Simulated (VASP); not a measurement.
# GeH4 on the (0 0 1) face of MoSe2

Wanted: the adsorption energy and geometry of GeH4 on the (0 0 1) face of MoSe2. The molecule starts over a bridge site, tilted. The start is a cell from a database of measured crystal structures.

Program: VASP 6.6.1. Level of theory: PBE with D3, no spin polarisation; plane waves and PAW (Se, Mo_sv), in the first sound run; inputs show where later runs differ. Results are calculated unless marked as measured.

### Step 1. Set-up

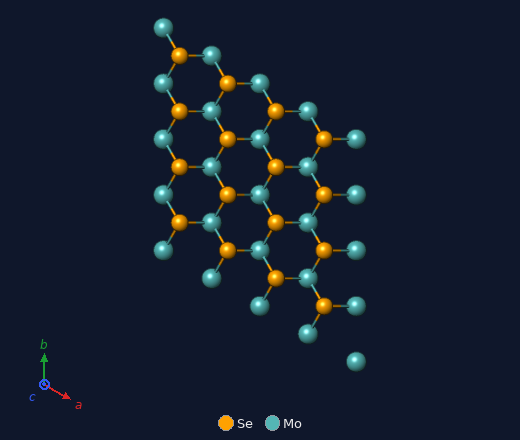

Start, viewed from above; selenium orange, molybdenum teal. 2×2×1 cells are drawn. Bonds to atoms that aren't drawn are left out. Some periodic images of atoms are drawn too.

The cell holds 12 atoms: 8 Se and 4 Mo. Cell: a = 6.584 Å, b = 6.584 Å, c = 23.403 Å, α = 90.0°, β = 90.0°, γ = 120.0°. It derives from MoSe2. the (0 0 1) slab of MoSe2, cut from the database cell. Vacuum lies along c.

Coordinates:

```xyz
12
Lattice="6.5840 0.0000 0.0000 -3.2920 5.7019 0.0000 0.0000 0.0000 23.4033" Properties=species:S:1:pos:R:3
Se    3.2920    1.9006    8.3200
Se    1.6460    4.7516    8.3200
Se    0.0000    1.9006    8.3200
Se   -1.6460    4.7516    8.3200
Se    3.2920    1.9006   11.5455
Se    1.6460    4.7516   11.5455
Se    0.0000    1.9006   11.5455
Se   -1.6460    4.7516   11.5455
Mo    1.6460    2.8510    9.9360
Mo    3.2920    0.0000    9.9360
Mo   -1.6460    2.8510    9.9360
Mo    0.0000    0.0000    9.9360
```

### Step 2. Relaxing the slab

The free atoms relax, while those held by selective dynamics keep their cut positions.

Input file INCAR:

```
SYSTEM = MoSe2
PREC = Normal
ENCUT = 320
EDIFF = 1E-05
NELM = 120
ISMEAR = 0
SIGMA = 0.05
LREAL = Auto
ALGO = Fast
GGA = PE
IVDW = 11
NBANDS = 64
LORBIT = 11
LWAVE = .FALSE.
LCHARG = .FALSE.
NCORE = 4
IBRION = 2
NSW = 40
ISIF = 2
EDIFFG = -0.03
POTIM = 0.4
MAXMIX = 40
IDIPOL = 3
LDIPOL = .TRUE.
DIPOL = 0.5 0.5 0.424
```

Input file POSCAR:

```
MoSe2
1.0
    6.5840037852      0.0000000000      0.0000000000
   -3.2920018926      5.7019145366      0.0000000000
    0.0000000000      0.0000000000     23.4033359994
Se Mo
8 4
Selective dynamics
Direct
    0.6666666700      0.3333333300      0.3555048700  F F F
    0.6666666700      0.8333333300      0.3555048700  F F F
    0.1666666700      0.3333333300      0.3555048700  F F F
    0.1666666700      0.8333333300      0.3555048700  F F F
    0.6666666700      0.3333333300      0.4933286400  T T T
    0.6666666700      0.8333333300      0.4933286400  T T T
    0.1666666700      0.3333333300      0.4933286400  T T T
    0.1666666700      0.8333333300      0.4933286400  T T T
    0.5000000000      0.5000000000      0.4245548600  T T T
    0.5000000000      0.0000000000      0.4245548600  T T T
    0.0000000000      0.5000000000      0.4245548600  T T T
    0.0000000000      0.0000000000      0.4245548600  T T T
```

Input file KPOINTS:

```
Automatic mesh
0
Gamma
3 3 1
0 0 0
```

PAW data sets: Se and Mo_sv (PBE family, release 64).

Started as:

```bash
$ mpirun -np 4 vasp_std
```

The program printed:

```text
[banner, memory and clock lines left out]
running    4 mpi-ranks, on    1 nodes
 distrk:  each k-point on    4 cores,    1 groups
 distr:  one band on    4 cores,    1 groups

 POSCAR found type information on POSCAR SeMo
 POSCAR found :  2 types and      12 ions
 LDA part: xc-table for (Slater+PW92), standard interpolation
 POSCAR, INCAR and KPOINTS ok, starting setup
 FFT: planning ... GRIDC
 FFT: planning ... GRID_SOFT
 FFT: planning ... GRID
 WAVECAR not read
 entering main loop
       N       E                     dE             d eps       ncg     rms          rms(c)
DAV:   1     0.763252082880E+03    0.76325E+03   -0.41375E+04   496   0.869E+02
DAV:   2    -0.721952628318E+01   -0.77047E+03   -0.75920E+03   520   0.251E+02
DAV:   3    -0.817334330512E+02   -0.74514E+02   -0.73935E+02   464   0.753E+01
DAV:   4    -0.833532935634E+02   -0.16199E+01   -0.15949E+01   480   0.112E+01
DAV:   5    -0.834173990590E+02   -0.64105E-01   -0.63903E-01   528   0.181E+00    0.377E+01
RMM:   6    -0.806009011351E+02    0.28165E+01   -0.22544E+01   391   0.150E+01    0.108E+01
RMM:   7    -0.797779709423E+02    0.82293E+00   -0.41859E+00   387   0.642E+00    0.823E+00
RMM:   8    -0.795588701299E+02    0.21910E+00   -0.12444E+00   386   0.387E+00    0.866E-01
RMM:   9    -0.795713001254E+02   -0.12430E-01   -0.24702E-01   414   0.125E+00    0.864E-01
RMM:  10    -0.795609265443E+02    0.10374E-01   -0.63273E-02   392   0.806E-01    0.238E-01
RMM:  11    -0.795601982053E+02    0.72834E-03   -0.10528E-02   419   0.296E-01    0.744E-02
RMM:  12    -0.795603834940E+02   -0.18529E-03   -0.35357E-03   421   0.132E-01    0.441E-02
RMM:  13    -0.795609059471E+02   -0.52245E-03   -0.82893E-04   447   0.675E-02    0.351E-02
RMM:  14    -0.795617928425E+02   -0.88690E-03   -0.41110E-04   364   0.529E-02    0.224E-02
RMM:  15    -0.795622113111E+02   -0.41847E-03   -0.14547E-04   350   0.257E-02    0.220E-02
RMM:  16    -0.795626406043E+02   -0.42929E-03   -0.36661E-05   269   0.142E-02    0.905E-03
RMM:  17    -0.795628768842E+02   -0.23628E-03   -0.17954E-05   242   0.128E-02    0.423E-03
RMM:  18    -0.795630277339E+02   -0.15085E-03   -0.71171E-06   233   0.798E-03    0.170E-03
RMM:  19    -0.795630690528E+02   -0.41319E-04   -0.29894E-06   193   0.469E-03    0.199E-03
RMM:  20    -0.795630814132E+02   -0.12360E-04   -0.10984E-06   130   0.325E-03    0.420E-04
RMM:  21    -0.795630856483E+02   -0.42351E-05   -0.57892E-07   105   0.276E-03
   1 F= -.81936299E+02 E0= -.81936299E+02  d E =-.819363E+02
 curvature:   0.00 expect dE= 0.000E+00 dE for cont linesearch  0.000E+00
 trial: gam= 0.00000 g(F)=  0.229E+00 g(S)=  0.000E+00 ort = 0.000E+00 (trialstep = 0.100E+01)
 search vector abs. value=  0.229E+00
 bond charge predicted
       N       E                     dE             d eps       ncg     rms          rms(c)
DAV:   1    -0.796814120781E+02   -0.11833E+00   -0.82323E+00   448   0.941E+00    0.164E+00
RMM:   2    -0.797088228890E+02   -0.27411E-01   -0.37270E-01   387   0.187E+00    0.446E-01
RMM:   3    -0.797175030879E+02   -0.86802E-02   -0.50673E-02   412   0.708E-01    0.430E-01
RMM:   4    -0.797147983795E+02    0.27047E-02   -0.21905E-02   387   0.547E-01    0.213E-01
RMM:   5    -0.797158572048E+02   -0.10588E-02   -0.46840E-03   415   0.197E-01    0.582E-02
RMM:   6    -0.797158332069E+02    0.23998E-04   -0.10589E-03   398   0.891E-02    0.702E-02
RMM:   7    -0.797162292915E+02   -0.39608E-03   -0.36582E-04   385   0.627E-02    0.130E-02
RMM:   8    -0.797162227840E+02    0.65074E-05   -0.64741E-05   320   0.230E-02
   2 F= -.82078482E+02 E0= -.82078482E+02  d E =-.142183E+00
[...]
3 F= -.82090164E+02 E0= -.82090164E+02  d E =-.153866E+00
[...]
4 F= -.82196692E+02 E0= -.82196692E+02  d E =-.106527E+00
 trial-energy change:   -0.106527  1 .order   -0.107305   -0.144873   -0.069737
 step:   1.9210(harm=  1.7939)  dis= 0.06953  next Energy=   -82.232878 (dE=-0.143E+00)
 bond charge predicted
       N       E                     dE             d eps       ncg     rms          rms(c)
DAV:   1    -0.797330157393E+02    0.11322E+00   -0.39109E+01   384   0.335E+01    0.145E+00
RMM:   2    -0.798796023978E+02   -0.14659E+00   -0.14742E+00   385   0.560E+00    0.490E-01
RMM:   3    -0.798864174012E+02   -0.68150E-02   -0.14362E-01   393   0.161E+00    0.218E-01
RMM:   4    -0.798885404790E+02   -0.21231E-02   -0.27024E-02   429   0.632E-01    0.182E-01
RMM:   5    -0.798889968153E+02   -0.45634E-03   -0.53724E-03   406   0.286E-01    0.632E-02
RMM:   6    -0.798890974597E+02   -0.10064E-03   -0.10218E-03   404   0.129E-01    0.537E-02
RMM:   7    -0.798891751039E+02   -0.77644E-04   -0.36645E-04   414   0.657E-02    0.475E-02
RMM:   8    -0.798891856023E+02   -0.10498E-04   -0.11698E-04   355   0.366E-02    0.326E-02
RMM:   9    -0.798891943166E+02   -0.87144E-05   -0.26839E-05   259   0.187E-02
   5 F= -.82231862E+02 E0= -.82231862E+02  d E =-.141697E+00
 curvature:  -1.50 expect dE=-0.137E-03 dE for cont linesearch -0.102E-03
 trial: gam= 0.00000 g(F)=  0.911E-04 g(S)=  0.000E+00 ort =-0.425E-02 (trialstep = 0.113E+01)
 search vector abs. value=  0.911E-04
 reached required accuracy - stopping structural energy minimisation
```

The job ended after 23 s (4 MPI ranks of Intel Xeon 6975P-C (Granite Rapids), shared host; peak memory 0.74 GiB).

Lines that name or quote the potential files are left out of all logs, and their timing lines are given in words.

From OUTCAR (step 2):

```text
ion  position               nearest neighbor table
   1  0.667  0.333  0.356-  11 2.49  10 2.49   9 2.49
   2  0.667  0.833  0.356-  12 2.49   9 2.49  10 2.49
   3  0.167  0.333  0.356-   9 2.49  12 2.49  11 2.49
   4  0.167  0.833  0.356-  10 2.49  11 2.49  12 2.49
   5  0.667  0.333  0.493-  11 2.49  10 2.49   9 2.49
   6  0.667  0.833  0.493-  12 2.49   9 2.49  10 2.49
   7  0.167  0.333  0.493-   9 2.49  12 2.49  11 2.49
   8  0.167  0.833  0.493-  10 2.49  11 2.49  12 2.49
   9  0.500  0.500  0.425-   7 2.49   6 2.49   5 2.49   3 2.49   2 2.49   1 2.49  11 3.29  11 3.29
                            12 3.29  10 3.29  10 3.29  12 3.29
  10  0.500  0.000  0.425-   8 2.49   5 2.49   6 2.49   4 2.49   1 2.49   2 2.49  12 3.29  12 3.29
                             9 3.29   9 3.29  11 3.29  11 3.29
  11  0.000  0.500  0.425-   5 2.49   8 2.49   7 2.49   1 2.49   4 2.49   3 2.49   9 3.29   9 3.29
                            12 3.29  12 3.29  10 3.29  10 3.29
  12  0.000  0.000  0.425-   6 2.49   7 2.49   8 2.49   2 2.49   3 2.49   4 2.49  10 3.29  10 3.29
                            11 3.29  11 3.29   9 3.29   9 3.29

  LATTYP: Found a hexagonal cell.
 ALAT       =     6.5840037852
 C/A-ratio  =     3.5545751131

 Subroutine GETGRP returns: Found  6 space group operations
 (whereof  6 operations were pure point group operations)

The static configuration has the point symmetry C_3v.

 Found      3 irreducible k-points:

   k-points           NKPTS =      3   k-points in BZ     NKDIM =      3   number of bands    NBANDS=     64

   dimension x,y,z NGX =    30 NGY =   30 NGZ =  108
   dimension x,y,z NGXF=    60 NGYF=   60 NGZF=  216

   ENCUT  =  320.0 eV  23.52 Ry    4.85 a.u.   9.60  9.60 34.14*2*pi/ulx,y,z

   NELECT =     104.0000    total number of electrons

 k-points in reciprocal lattice and weights: Automatic mesh
   0.00000000  0.00000000  0.00000000       0.111
   0.33333333 -0.00000000  0.00000000       0.667
   0.33333333  0.33333333  0.00000000       0.222

 Edisp (eV)   -2.35046

 dipolmoment           0.000000      0.000000      0.002776 electrons x Angstroem

 average (electrostatic) potential at core
       1 -60.2551       2 -60.2551       3 -60.2551       4 -60.2551       5 -60.2537
       6 -60.2537       7 -60.2537       8 -60.2537       9 -83.7167      10 -83.7167
      11 -83.7167      12 -83.7167

 E-fermi :  -1.7475

 k-point     1 :       0.0000    0.0000    0.0000
  band No.  band energies     occupation
    ...
     48      -2.8756      2.00000
     49      -2.7625      2.00000
     50      -2.7625      2.00000
     51      -2.7625      2.00000
     52      -2.5047      2.00000
     53      -0.2080      0.00000
     54      -0.2080      0.00000
     55      -0.2080      0.00000
     56       0.1872      0.00000
     57       0.1872      0.00000
    ...

 k-point     2 :       0.3333   -0.0000    0.0000
  band No.  band energies     occupation
    ...
     48      -3.1755      2.00000
     49      -3.1110      2.00000
     50      -2.6682      2.00000
     51      -2.5418      2.00000
     52      -2.5418      2.00000
     53      -0.2551      0.00000
     54      -0.2550      0.00000
     55      -0.2390      0.00000
     56      -0.1285      0.00000
     57      -0.1134      0.00000
    ...

 k-point     3 :       0.3333    0.3333    0.0000
  band No.  band energies     occupation
    ...
     48      -3.1857      2.00000
     49      -2.8794      2.00000
     50      -2.8794      2.00000
     51      -2.8794      2.00000
     52      -2.1513      2.00000
     53      -0.6176      0.00000
     54      -0.5718      0.00000
     55      -0.5718      0.00000
     56      -0.5718      0.00000
     57       0.0582      0.00000
    ...

 Edisp (eV)   -2.34267

  Total      -0.11322    -0.11322    -0.94586     0.00000     0.00000     0.00000
  in kB      -0.20647    -0.20647    -1.72483     0.00000     0.00000     0.00000
  external pressure =       -0.71 kB  Pullay stress =        0.00 kB

  energy-cutoff  :      320.00
  volume of cell :      878.59
      direct lattice vectors                 reciprocal lattice vectors
     6.584003785  0.000000000  0.000000000     0.151883266  0.087689845  0.000000000
    -3.292001893  5.701914537  0.000000000     0.000000000  0.175379689  0.000000000
     0.000000000  0.000000000 23.403335999     0.000000000  0.000000000  0.042728951

 POSITION                                       TOTAL-FORCE (eV/Angst)
 -----------------------------------------------------------------------------------
      3.29200      1.90064      8.32000         0.000000     -0.000000      0.029836
      1.64600      4.75160      8.32000        -0.000000     -0.000000      0.029836
      0.00000      1.90064      8.32000         0.000000     -0.000000      0.029836
     -1.64600      4.75160      8.32000         0.000000     -0.000000      0.029836
      3.29200      1.90064     11.67963        -0.000000      0.000000     -0.023438
      1.64600      4.75160     11.67963        -0.000000      0.000000     -0.023438
      0.00000      1.90064     11.67963         0.000000      0.000000     -0.023438
     -1.64600      4.75160     11.67963         0.000000      0.000000     -0.023438
      1.64600      2.85096     10.00005        -0.000000     -0.000000     -0.006398
      3.29200      0.00000     10.00005        -0.000000     -0.000000     -0.006398
     -1.64600      2.85096     10.00005        -0.000000     -0.000000     -0.006398
      0.00000      0.00000     10.00005        -0.000000     -0.000000     -0.006398
 -----------------------------------------------------------------------------------
    total drift:                               -0.000080      0.000045     -0.020624

  FREE ENERGIE OF THE ION-ELECTRON SYSTEM (eV)
  ---------------------------------------------------
  free  energy   TOTEN  =       -82.2318616520 eV

  energy  without entropy=      -82.2318616520  energy(sigma->0) =      -82.23186165

 reached required accuracy - stopping structural energy minimisation

 vacuum level on the upper side and lower side of the slab         3.015         3.124

 total charge
# of ion       s       p       d       tot
------------------------------------------
    1        1.478   2.325   0.061   3.865
    2        1.478   2.325   0.061   3.865
    3        1.478   2.325   0.061   3.865
    4        1.478   2.325   0.061   3.865
    5        1.478   2.325   0.061   3.865
    6        1.478   2.325   0.061   3.865
    7        1.478   2.325   0.061   3.865
    8        1.478   2.325   0.061   3.865
    9        2.272   6.182   3.927  12.380
   10        2.272   6.182   3.927  12.380
   11        2.272   6.182   3.927  12.380
   12        2.272   6.182   3.927  12.380
--------------------------------------------------
tot         20.911  43.332  16.195  80.438
```

CONTCAR:

```
MoSe2
   1.00000000000000
     6.5840037852000002    0.0000000000000000    0.0000000000000000
    -3.2920018926000001    5.7019145366000004    0.0000000000000000
     0.0000000000000000    0.0000000000000000   23.4033359993999994
  Se              Mo
     8     4
Selective dynamics
Direct
     0.6666666699999979    0.3333333300000021    0.3555048699999972   F   F   F
     0.6666666699999979    0.8333333300000021    0.3555048699999972   F   F   F
     0.1666666699999979    0.3333333300000021    0.3555048699999972   F   F   F
     0.1666666699999979    0.8333333300000021    0.3555048699999972   F   F   F
     0.6666666699999979    0.3333333300000021    0.4990584699206015   T   T   T
     0.6666666699999979    0.8333333300000021    0.4990584699206015   T   T   T
     0.1666666699999979    0.3333333300000021    0.4990584699206015   T   T   T
     0.1666666699999979    0.8333333300000021    0.4990584699206015   T   T   T
     0.5000000000000000    0.5000000000000000    0.4272916367666118   T   T   T
     0.5000000000000000    0.0000000000000000    0.4272916367666118   T   T   T
     0.0000000000000000    0.5000000000000000    0.4272916367666118   T   T   T
     0.0000000000000000    0.0000000000000000    0.4272916367666118   T   T   T
```

This run has no spin polarisation, although Mo can carry a moment. The gap is read on the k-mesh alone, so it is an upper bound where the band edges lie off the mesh. LASPH is off, so gradient terms of the non-spherical density inside the spheres are left out; for open d or f shells this can shift gaps and moments. The run keeps the 6 symmetry operations of its start, so it cannot find a distortion of lower symmetry.

Step by step:

```
step  energy less that of the first step (eV)  largest force (eV/Å)
   1                                   0.0000                1.2140
   2                                  -0.1422                0.7061
   3                                  -0.1539                1.0084
   4                                  -0.2604                0.4943
   5                                  -0.2956                0.0234
```

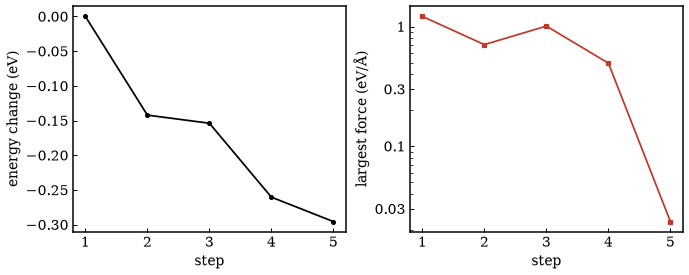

Energy and largest force along the relaxation.

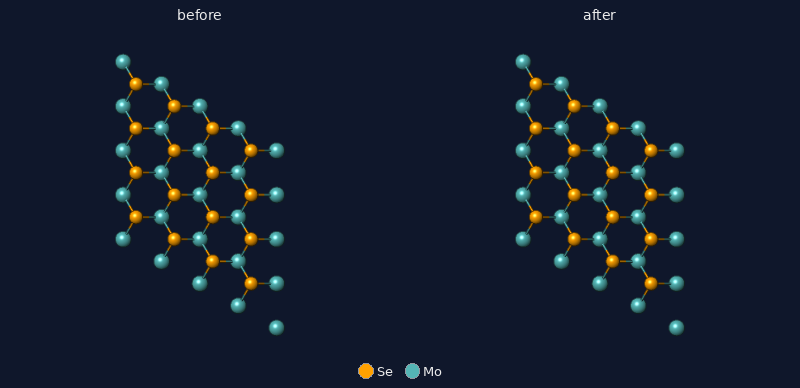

The structure before and after the relaxation, drawn at the same scale. Bonds to atoms that aren't drawn are left out.

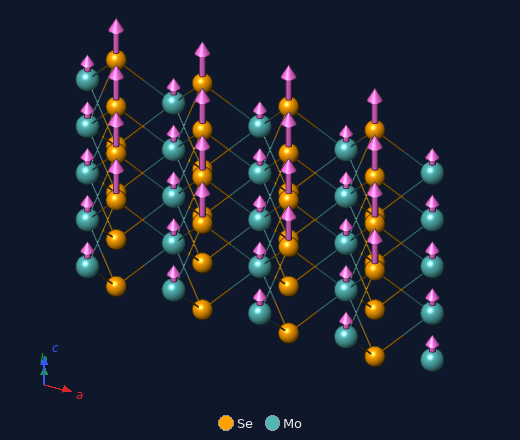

Displacements in the relaxation, exaggerated; the longest in the cell stands for 0.13 Å. Bonds to atoms that aren't drawn are left out. 2×2×1 cells are drawn. Some periodic images of atoms are drawn too.

The atoms that moved most (Å):

```
atom     dx     dy     dz  length
 Se5  0.000  0.000  0.134   0.134
 Se6  0.000  0.000  0.134   0.134
 Se7  0.000  0.000  0.134   0.134
 Se8  0.000  0.000  0.134   0.134
 Mo9  0.000  0.000  0.064   0.064
Mo10  0.000  0.000  0.064   0.064
Mo11  0.000  0.000  0.064   0.064
Mo12  0.000  0.000  0.064   0.064
```

Final coordinates:

```cif
data_structure
_symmetry_space_group_name_H-M 'P 1'
_symmetry_Int_Tables_number 1
_cell_length_a 6.5840
_cell_length_b 6.5840
_cell_length_c 23.4033
_cell_angle_alpha 90.000
_cell_angle_beta 90.000
_cell_angle_gamma 120.000
_cell_volume 878.59
loop_
_atom_site_label
_atom_site_type_symbol
_atom_site_fract_x
_atom_site_fract_y
_atom_site_fract_z
_atom_site_occupancy
Se1 Se 0.66667 0.33333 0.35550 1
Se2 Se 0.66667 0.83333 0.35550 1
Se3 Se 0.16667 0.33333 0.35550 1
Se4 Se 0.16667 0.83333 0.35550 1
Se5 Se 0.66667 0.33333 0.49906 1
Se6 Se 0.66667 0.83333 0.49906 1
Se7 Se 0.16667 0.33333 0.49906 1
Se8 Se 0.16667 0.83333 0.49906 1
Mo9 Mo 0.50000 0.50000 0.42729 1
Mo10 Mo 0.50000 0.00000 0.42729 1
Mo11 Mo 0.00000 0.50000 0.42729 1
Mo12 Mo 0.00000 0.00000 0.42729 1
```

A gap read on the k-mesh alone can miss the band edges.

Numbers from this step:

* electronic cycles: 55
* electrons: 104
* free energy (TOTEN): -82.2319 eV
* Fermi energy: -1.748 eV
* metallic: no
* dipole moment: 0, 0, 0.002776 e·Å
* gap on the k-mesh: 1.534 eV
* least direct gap on the k-mesh: 1.534 eV

The run ended after 5 ionic steps, 0.296 eV below its first step, once the forces on the free atoms met EDIFFG = -0.03.

(Continued in part 2 of 5.)

[Lines on the potential files, build, host, timing and source positions are cut from VASP's logs without a mark.]

[Logs are printed without paths, hosts, clocks, repeated set-up lines and the standing remarks that a program may print on its own settings, such as how far it seeks lower states.]

[Hosts, paths, dates, database ids (printed as entryN), source tags and the programs' standing remarks are cut or masked in the printed files.]

[Runs that stopped without an error message from VASP are left out.]

[In band tables of VASP the shares of atoms and orbitals are scaled to a sum of 1 inside the atoms' spheres.]
